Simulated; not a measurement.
# Formation energy of S_P in BP

S on a P site (S_P) in BP (F4̄3m), in a supercell of 54 atoms. The total energies were computed with r²SCAN. Formation energies are given with chemical potentials of the pure elements. For P that is the P-rich limit. Other conditions shift all charge states alike, by an amount that depends on the compounds of S too. Each straight piece belongs to one charge state, whose charge is the slope; dots mark the transition levels.

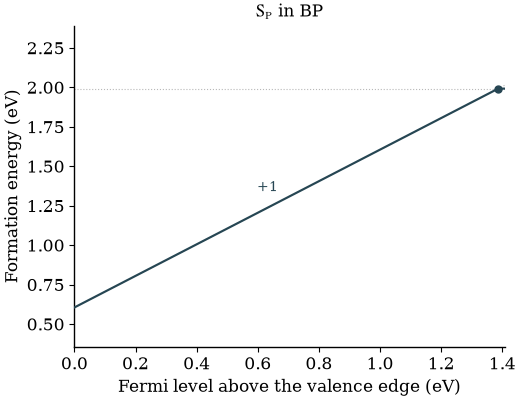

As the Fermi level rises through the gap, the lowest state goes +1 → 0. The transition level is ε(+1/0) = 1.39 eV above the valence edge. ε(+1/0) lies so close to a band edge that a cell of 54 atoms can't tell it from a shallow level.

Charge states from +1 to −1 were run. In charge state −1 carriers would sit in a band of the host, so it is left out. Charged states carry corrections for the periodic images and the potential's zero, of up to 0.25 eV. The gap is 1.41 eV in r²SCAN, as a rule still less than the measured one. S is taken from the pure element. If one of its compounds is more stable under these conditions, the defect costs more, by the same amount in every charge state.

Measured cost of this study's runs, whether or not they are used above, all on 4 threads of Arm Neoverse V1, shared host:

| run | level | formula | atoms | charge | k-mesh | cutoff | runs | wall time |
| --- | --- | --- | --- | --- | --- | --- | --- | --- |
| relaxation of atoms | r2SCAN | B27P26S | 54 | -1 | 2×2×2 | 500 eV | 1 | 2.5 min |
| relaxation of atoms | r2SCAN, spin-polarised | B27P26S | 54 | 0 | 2×2×2 | 500 eV | 1 | 7.1 min |
| relaxation of atoms | r2SCAN | B27P26S | 54 | +1 | 2×2×2 | 500 eV | 1 | 2.1 min |
| relaxation of atoms | r2SCAN, spin-polarised | B27P26S | 54 | -1 | 2×2×2 | 500 eV | 1 | 15 min |
| relaxation of atoms | r2SCAN | BP | 2 | 0 | 6×6×6 | 500 eV | 1 | 1.3 s |
| SCF, from a saved state | r2SCAN | B27P26S | 54 | -1 | 2×2×2 | 500 eV | 1 | 30 s |
| SCF, from a saved state | r2SCAN, spin-polarised | B27P26S | 54 | 0 | 2×2×2 | 500 eV | 3 | 2 to 2.2 min each |
| SCF and fields at the nuclei, from a saved state | r2SCAN, spin-polarised | B27P26S | 54 | 0 | 2×2×2 | 500 eV | 1 | 78 s |
| SCF, from a saved state | r2SCAN | B27P26S | 54 | +1 | 2×2×2 | 500 eV | 1 | 30 s |
| SCF and fields at the nuclei, from a saved state | r2SCAN, spin-polarised | B27P26S | 54 | -1 | 2×2×2 | 500 eV | 1 | 68 s |
| SCF and bands | r2SCAN | BP | 2 | 0 | 6×6×6 | 500 eV | 1 | 2.2 s |
| place-levels (post-processing) | r2SCAN | B27P26S | 54 | 0 | – | – | 1 | 0.48 s |

Each time is that of one step. Some steps read the files of earlier runs, which need not all be listed here.
